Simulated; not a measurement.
ZnS (F-43m): refractive index against wavelength

The refractive index of ZnS (F-43m) below the direct gap (2.11 eV on the mesh) is read from one computed spectrum, n = √(Re ε).

Cell: a, b, c = 3.821, 3.821, 3.821 Å (primitive vectors), 2 atoms.

Method: PBE, independent particles, k-mesh 8×8×8 with interpolation inside its cells, Gaussian parameter 0.1 eV.

Launch of the response step: `dft run input.yaml --threads 4 --pin off --max-ram 8192MiB --backend cpu --events-out ev --progress --plain --runs-dir out`. The run took 7 s, on 4 threads of Intel(R) Xeon(R) Processor @ 2.50GHz (Skylake/Cascade Lake) (shared host).

```
wavelength (nm)  photon energy E (eV)       n
           3000                 0.413  2.5169
           2000                 0.620  2.5247
           1550                 0.800  2.5343
           1310                 0.946  2.5441
           1064                 1.165       ?
            850                 1.459  2.5972
```

In the single-oscillator model n² − 1 = E₀E_d/(E₀² − E²), so 1/(n² − 1) = E₀/E_d − E²/(E₀E_d) is linear in E².

Working, on the rows shown:

| x = E² (eV²) | y = 1/(n² − 1) |
| --- | --- |
| 0.170801 | 0.187449 |
| 0.384302 | 0.186077 |
| 0.639837 | 0.184411 |
| 0.895757 | 0.182734 |
| 2.12762 | 0.174051 |

Means: x̄ = 0.84366, ȳ = 0.18294. Σ(x − x̄)(y − ȳ) = -0.0162, Σ(x − x̄)² = 2.357. Slope = -0.0162 / 2.357 = -0.006874; intercept = ȳ − slope · x̄ = 0.18874. Turned back into n, the line misses the rows shown by at most 0.00087.

Problem. What does the fit predict for the withheld row, and how well does it do?

Solution. At x = 1.3578 the line gives y = 0.17941, that is 2.5639. The run gave 2.5629, so the interpolation is off by 0.001, 1.3 % of the range in the table.

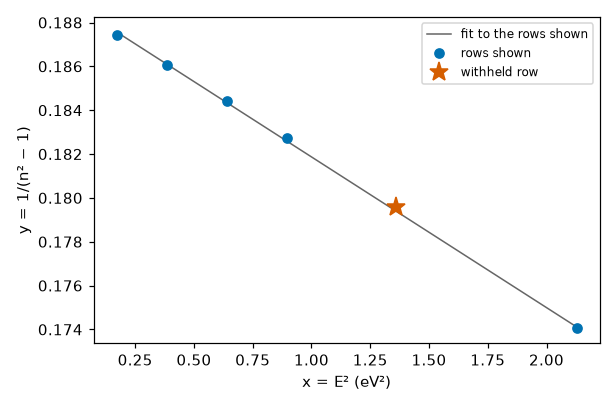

Refitted with all rows, the slope is -0.006845 and the intercept 0.18875. These give E₀ = √(intercept/−slope) = 5.25 eV and E_d = E₀/intercept = 27.8 eV; E₀ is 2.5 times the direct gap. The electronic limit at long wavelengths, without lattice vibrations, is n = √(1 + 1/intercept) = 2.510. The cell comes from an older database entry, whose edges can be off by a per cent or so. Excitons are left out and so are local fields; PBE gaps are as a rule too small.

[Logs are printed without paths, hosts, clocks, repeated set-up lines and the standing remarks that a program may print on its own settings, such as how far it seeks lower states.]
